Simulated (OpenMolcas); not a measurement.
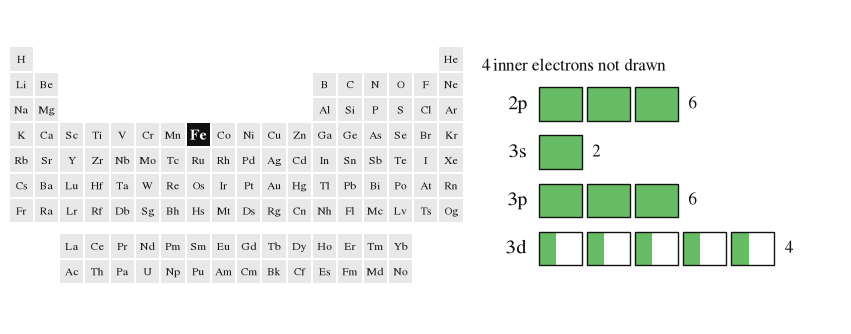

*Left, the place of iron in the periodic table; right, the outer shells of the leading configuration of the lowest level: a box for each of the 2l + 1 orbitals, shaded by the share of the shell that is filled, with the electron count at the right.*

Multiconfigurational calculation, with input and output: Fe⁴⁺

Fe⁴⁺. Computed at this level: state-averaged SS-CASPT2, IPEA shift 0.2, sigma2 shift 0.05 hartree, closed shells 3s 3p correlated, active space 4 electrons in the shell 3d, basis ANO-RCC-VDZP, DKH2 scalar Hamiltonian, spin-orbit coupling by RASSI with atomic mean-field integrals (OpenMolcas).

**The input**
```
&GATEWAY
Coord
1

Fe 0.0 0.0 0.0
Basis=ANO-RCC-VDZP
Group=XYZ
NoMove
AngMom=0.0 0.0 0.0
AMFI
&SEWARD
&RASSCF
FileOrb=start.orb
Symmetry=1
Spin=5
nActEl=4 0 0
Inactive=3 6
Ras2=5 0
CIRoot=5 5 1
SDav=5
CIMx=300
Iter=120 100
PrWF=0.3
OrbListing=Nothing
MaxOrb=0
Atom
>>> COPY $Project.JobIph JOB001
&RASSCF
FileOrb=start.orb
Symmetry=1
Spin=3
nActEl=4 0 0
Inactive=3 6
Ras2=5 0
CIRoot=45 45 1
SDav=45
CIMx=300
Iter=120 100
PrWF=0.3
OrbListing=Nothing
MaxOrb=0
Atom
CIOnly
>>> COPY $Project.JobIph JOB002
&RASSCF
FileOrb=start.orb
Symmetry=1
Spin=1
nActEl=4 0 0
Inactive=3 6
Ras2=5 0
CIRoot=50 50 1
SDav=50
CIMx=300
Iter=120 100
PrWF=0.3
OrbListing=Nothing
MaxOrb=0
Atom
CIOnly
>>> COPY $Project.JobIph JOB003
&RASSI
NrOfJobIphs=3 5 45 35
1 2 3 4 5
1 2 3 4 5 6 7 8 9 10 11 12 13 14 15 16 17 18 19 20 21 22 23 24 25 26 27
28 29 30 31 32 33 34 35 36 37 38 39 40 41 42 43 44 45
1 2 3 4 5 6 7 8 9 10 11 12 13 14 15 16 17 18 19 20 21 22 23 24 25 26 27
28 29 30 31 32 33 34 35
IphNames
JOB001
JOB002
JOB003
EJob
SpinOrbit
DIPRint=1.0
SOCoupling=1000.0
Subsets=2
MEES
Property=10
'ANGMOM' 1 'ANGMOM' 2 'ANGMOM' 3 'MLTPL  1' 1 'MLTPL  1' 2 'MLTPL  1' 3
'AMFI' 1 'AMFI' 2 'AMFI' 3 'MLTPL  2' 6
SOProperty=3
'ANGMOM' 1 'ANGMOM' 2 'ANGMOM' 3
>>> COPY JOB001 $Project.JobIph
&CASPT2
Multistate=5 1 2 3 4 5
Frozen=2 3
IPEA=0.2
Sig2=0.05
MaxIter=60
WThr=0.0 0.3 0.05
PrWF=0.5
NoMix
>>> COPY JOB002 $Project.JobIph
&CASPT2
Multistate=45 1 2 3 4 5 6 7 8 9 10 11 12 13 14 15 16 17 18 19 20 21 22
23 24 25 26 27 28 29 30 31 32 33 34 35 36 37 38 39 40 41 42 43 44 45
Frozen=2 3
IPEA=0.2
Sig2=0.05
MaxIter=60
WThr=0.0 0.3 0.05
PrWF=0.5
NoMix
>>> COPY JOB003 $Project.JobIph
&CASPT2
Multistate=35 1 2 3 4 5 6 7 8 9 10 11 12 13 14 15 16 17 18 19 20 21 22
23 24 25 26 27 28 29 30 31 32 33 34 35
Frozen=2 3
IPEA=0.2
Sig2=0.05
MaxIter=60
WThr=0.0 0.3 0.05
PrWF=0.5
NoMix
```

The file start.orb holds starting orbitals from an earlier step. A driver script formed the levels outside the program, from RASSI's spin-orbit matrix and the CASPT2 energies (for multi-state variants, the effective Hamiltonian), averaged over the components of each term or state. The log and the time are those of the CASPT2 step.

Launched with:
```bash
OMP_NUM_THREADS=1 MOLCAS_MEM=2252 MOLCAS_PROJECT=a pymolcas a.inp > a.log  # once for each step of the input, in one work folder
```

**Output (extracts)**
```
--- CASPT2 ---
Orbital specifications:
      -----------------------

      Symmetry species                           1   2
                                                ag  au
      Frozen orbitals                            2   3
      Inactive orbitals                          1   3
      Active orbitals                            5   0
      Secondary orbitals                         7  13
      Deleted orbitals                           0   0
      Number of basis functions                 15  19
Type of calculation                        MS-CASPT2
      Fock operator                              state-specific
      IPEA shift                                 0.20
      Real shift                                 0.00
      Imaginary shift                            0.00
      Sigma^2 regularizer                        0.05
      The input orbitals will be transformed to quasi-canonical
Reference energy:       -1267.4970906653
      E2 (Non-variational):      -0.2299513840
      Shift correction:           0.0000000079
      E2 (Variational):          -0.2299513761
      Total energy:           -1267.7270420415
      Residual norm:              0.0000002255
      Reference weight:           0.96930
      Contributions to the CASPT2 correlation energy
      Active & Virtual Only:         -0.0246914723
      One Inactive Excited:          -0.1144422469
      Two Inactive Excited:          -0.0908176649
Reference energy:       -1267.4970906653
      E2 (Non-variational):      -0.2299215458
      Shift correction:           0.0000000079
      E2 (Variational):          -0.2299215379
      Total energy:           -1267.7270122033
      Residual norm:              0.0000002249
      Reference weight:           0.96931
      Contributions to the CASPT2 correlation energy
      Active & Virtual Only:         -0.0246915796
      One Inactive Excited:          -0.1144112947
      Two Inactive Excited:          -0.0908186716
::    CASPT2 Root  1     Total energy:  -1267.72704204
::    CASPT2 Root  2     Total energy:  -1267.72701220
::    CASPT2 Root  3     Total energy:  -1267.72699827
::    CASPT2 Root  4     Total energy:  -1267.72704481
::    CASPT2 Root  5     Total energy:  -1267.72698688
::    MS-CASPT2 Root  1     Total energy:  -1267.72705333
::    MS-CASPT2 Root  2     Total energy:  -1267.72704152
::    MS-CASPT2 Root  3     Total energy:  -1267.72702305
::    MS-CASPT2 Root  4     Total energy:  -1267.72699145
::    MS-CASPT2 Root  5     Total energy:  -1267.72697486
--- CASPT2 ---
Orbital specifications:
      -----------------------

      Symmetry species                           1   2
                                                ag  au
      Frozen orbitals                            2   3
      Inactive orbitals                          1   3
      Active orbitals                            5   0
      Secondary orbitals                         7  13
      Deleted orbitals                           0   0
      Number of basis functions                 15  19
Type of calculation                        MS-CASPT2
      Fock operator                              state-specific
      IPEA shift                                 0.20
      Real shift                                 0.00
      Imaginary shift                            0.00
      Sigma^2 regularizer                        0.05
      The input orbitals will be transformed to quasi-canonical
Reference energy:       -1267.3755742948
      E2 (Non-variational):      -0.2303961807
      Shift correction:           0.0000000089
      E2 (Variational):          -0.2303961718
      Total energy:           -1267.6059704666
      Residual norm:              0.0000002556
      Reference weight:           0.96910
      Contributions to the CASPT2 correlation energy
      Active & Virtual Only:         -0.0224197836
      One Inactive Excited:          -0.1231112586
      Two Inactive Excited:          -0.0848651386
Reference energy:       -1267.3755742948
      E2 (Non-variational):      -0.2303352693
      Shift correction:           0.0000000088
      E2 (Variational):          -0.2303352605
      Total energy:           -1267.6059095554
      Residual norm:              0.0000002539
      Reference weight:           0.96911
      Contributions to the CASPT2 correlation energy
      Active & Virtual Only:         -0.0224297904
      One Inactive Excited:          -0.1231296359
      Two Inactive Excited:          -0.0847758430
::    CASPT2 Root  1     Total energy:  -1267.60597047
::    CASPT2 Root  2     Total energy:  -1267.60590956
::    CASPT2 Root  3     Total energy:  -1267.60593544
::    CASPT2 Root  4     Total energy:  -1267.60591740
::    CASPT2 Root  5     Total energy:  -1267.60592001
::    CASPT2 Root  6     Total energy:  -1267.60587956
::    CASPT2 Root  7     Total energy:  -1267.60593744
::    CASPT2 Root  8     Total energy:  -1267.60594130
::    CASPT2 Root  9     Total energy:  -1267.60594164
::    CASPT2 Root 10     Total energy:  -1267.60592125
::    CASPT2 Root 11     Total energy:  -1267.60595266
::    CASPT2 Root 12     Total energy:  -1267.60695293
::    CASPT2 Root 13     Total energy:  -1267.60695406
::    CASPT2 Root 14     Total energy:  -1267.60695410
::    CASPT2 Root 15     Total energy:  -1267.59951239
::    CASPT2 Root 16     Total energy:  -1267.59934951
::    CASPT2 Root 17     Total energy:  -1267.59925696
::    CASPT2 Root 18     Total energy:  -1267.59972304
::    CASPT2 Root 19     Total energy:  -1267.59977631
::    CASPT2 Root 20     Total energy:  -1267.59952039
::    CASPT2 Root 21     Total energy:  -1267.59954988
::    CASPT2 Root 22     Total energy:  -1267.58359560
::    CASPT2 Root 23     Total energy:  -1267.58345905
::    CASPT2 Root 24     Total energy:  -1267.58355715
::    CASPT2 Root 25     Total energy:  -1267.58345336
::    CASPT2 Root 26     Total energy:  -1267.58340238
::    CASPT2 Root 27     Total energy:  -1267.58347404
::    CASPT2 Root 28     Total energy:  -1267.58342072
::    CASPT2 Root 29     Total energy:  -1267.58365395
::    CASPT2 Root 30     Total energy:  -1267.58353888
--- CASPT2 ---
Orbital specifications:
      -----------------------

      Symmetry species                           1   2
                                                ag  au
      Frozen orbitals                            2   3
      Inactive orbitals                          1   3
      Active orbitals                            5   0
      Secondary orbitals                         7  13
      Deleted orbitals                           0   0
      Number of basis functions                 15  19
Type of calculation                        MS-CASPT2
      Fock operator                              state-specific
      IPEA shift                                 0.20
      Real shift                                 0.00
      Imaginary shift                            0.00
      Sigma^2 regularizer                        0.05
      The input orbitals will be transformed to quasi-canonical
Reference energy:       -1267.3148161096
      E2 (Non-variational):      -0.2306343131
      Shift correction:           0.0000000092
      E2 (Variational):          -0.2306343039
      Total energy:           -1267.5454504135
      Residual norm:              0.0000002616
      Reference weight:           0.96915
      Contributions to the CASPT2 correlation energy
      Active & Virtual Only:         -0.0208906418
      One Inactive Excited:          -0.1283427430
      Two Inactive Excited:          -0.0814009283
Reference energy:       -1267.3148161096
      E2 (Non-variational):      -0.2297636205
      Shift correction:           0.0000000085
      E2 (Variational):          -0.2297636120
      Total energy:           -1267.5445797216
      Residual norm:              0.0000002474
      Reference weight:           0.96939
      Contributions to the CASPT2 correlation energy
      Active & Virtual Only:         -0.0207756435
      One Inactive Excited:          -0.1280939123
      Two Inactive Excited:          -0.0808940647
::    CASPT2 Root  1     Total energy:  -1267.54545041
::    CASPT2 Root  2     Total energy:  -1267.54457972
::    CASPT2 Root  3     Total energy:  -1267.54487919
::    CASPT2 Root  4     Total energy:  -1267.54512724
::    CASPT2 Root  5     Total energy:  -1267.54490703
::    CASPT2 Root  6     Total energy:  -1267.54481368
::    CASPT2 Root  7     Total energy:  -1267.54518742
::    CASPT2 Root  8     Total energy:  -1267.54415811
::    CASPT2 Root  9     Total energy:  -1267.54458432
::    CASPT2 Root 10     Total energy:  -1267.54504279
::    CASPT2 Root 11     Total energy:  -1267.54443601
::    CASPT2 Root 12     Total energy:  -1267.54562299
::    CASPT2 Root 13     Total energy:  -1267.54482704
::    CASPT2 Root 14     Total energy:  -1267.55211701
::    CASPT2 Root 15     Total energy:  -1267.55205882
::    CASPT2 Root 16     Total energy:  -1267.55222478
::    CASPT2 Root 17     Total energy:  -1267.55203091
::    CASPT2 Root 18     Total energy:  -1267.55193514
::    CASPT2 Root 19     Total energy:  -1267.55207085
::    CASPT2 Root 20     Total energy:  -1267.55238135
::    CASPT2 Root 21     Total energy:  -1267.55155024
::    CASPT2 Root 22     Total energy:  -1267.55216634
::    CASPT2 Root 23     Total energy:  -1267.54021255
::    CASPT2 Root 24     Total energy:  -1267.50262904
::    CASPT2 Root 25     Total energy:  -1267.50249391
::    CASPT2 Root 26     Total energy:  -1267.50262963
::    CASPT2 Root 27     Total energy:  -1267.50270319
::    CASPT2 Root 28     Total energy:  -1267.50268435
::    CASPT2 Root 29     Total energy:  -1267.47177278
::    CASPT2 Root 30     Total energy:  -1267.47230591
```

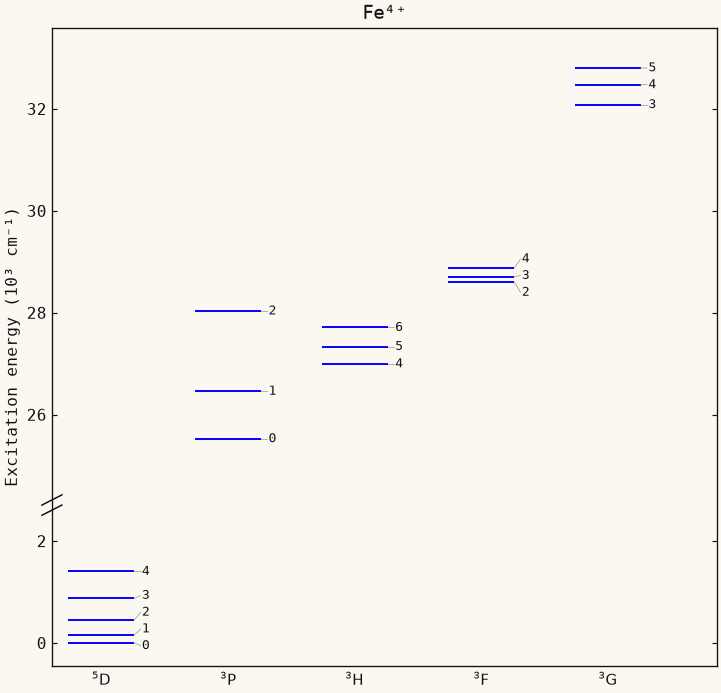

*Level diagram of Fe⁴⁺.*

The lowest level is 3d⁴ ⁵D₀. The first excited level, 3d⁴ ⁵D₁, lies at 153 cm⁻¹. The ground term spreads over 1,400 cm⁻¹ in the order J = 0, 1, 2, 3, 4, a normal multiplet. All levels drawn have even parity, so no electric dipole line joins them. The leading LS term holds 98 % of a level on average. Spin-orbit coupling puts the ground level 893 cm⁻¹ below the lowest spin-free term.

| Configuration | Level | E (cm⁻¹) | LS purity (%) |
| --- | --- | --- | --- |
| 3d⁴ | ⁵D₀ | 0 | 100 |
| 3d⁴ | ⁵D₁ | 153 | 100 |
| 3d⁴ | ⁵D₂ | 448 | 100 |
| 3d⁴ | ⁵D₃ | 869 | 100 |
| 3d⁴ | ⁵D₄ | 1,401 | 100 |
| 3d⁴ | ³P₀ | 25,520 | 99 |
| 3d⁴ | ³P₁ | 26,460 | 100 |
| 3d⁴ | ³H₄ | 26,990 | 97 |
| 3d⁴ | ³H₅ | 27,330 | 99 |
| 3d⁴ | ³H₆ | 27,710 | 100 |
| 3d⁴ | ³P₂ | 28,030 | 100 |
| 3d⁴ | ³F₂ | 28,600 | 100 |
| 3d⁴ | ³F₃ | 28,700 | 96 |
| 3d⁴ | ³F₄ | 28,870 | 95 |
| 3d⁴ | ³G₃ | 32,080 | 96 |
| 3d⁴ | ³G₄ | 32,470 | 95 |
| 3d⁴ | ³G₅ | 32,800 | 99 |

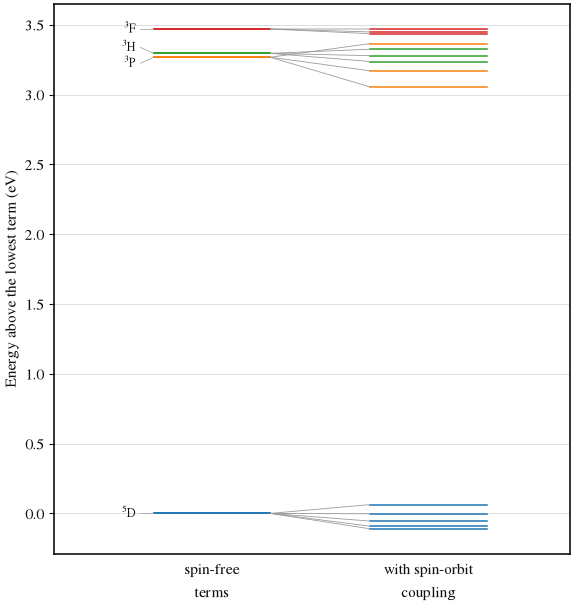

*Terms of Fe⁴⁺ without and with spin-orbit coupling; the J values are left off.*

⁵D (at 0) splits over 0.174 eV into J = 0, 1, 2, 3, 4 from the bottom up (normal); ³P (at 3.27 eV) splits over 0.311 eV into J = 0, 1, 2 from the bottom up (normal); ³H (at 3.29 eV) splits over 0.0885 eV into J = 4, 5, 6 from the bottom up (normal); ³F (at 3.47 eV) splits over 0.0338 eV into J = 2, 3, 4 from the bottom up (normal). The ground level lies 0.111 eV below the lowest term.

**Results in brief**

```
                                 quantity                                                                 value
                                  outcome              converged; degenerate states are split by up to 322 cm⁻¹
                             lowest level                                                               3d⁴ ⁵D₀
                      first excited level                                     3d⁴ ⁵D₁, 153 cm⁻¹ (measured: 142)
      energy of the lowest spin-free term                                                   −1267.72702 hartree
    energy of the lowest spin-orbit level                                                   −1267.73108 hartree
                CASPT2 correlation energy                                                       −0.2299 hartree
largest spread among components of a term                                                            321.5 cm⁻¹
                  lowest reference weight                                                                 0.961
                                 hardware  1 thread of Arm Neoverse V1, 24 GiB of memory available, shared host
                                wall time                                                                  10 s
```

**Notes**

The components of ¹I, which symmetry makes degenerate, are split by 322 cm⁻¹ in CASPT2, and those of 5 more by over 50 cm⁻¹. This is an artefact; the levels of such states rest on averages and are uncertain by about as much. The run is of multi-state type; this report uses its single-state energies. Caveats: small basis contracted for the neutral atom, rough for a high charge; only configurations of the active space are included.
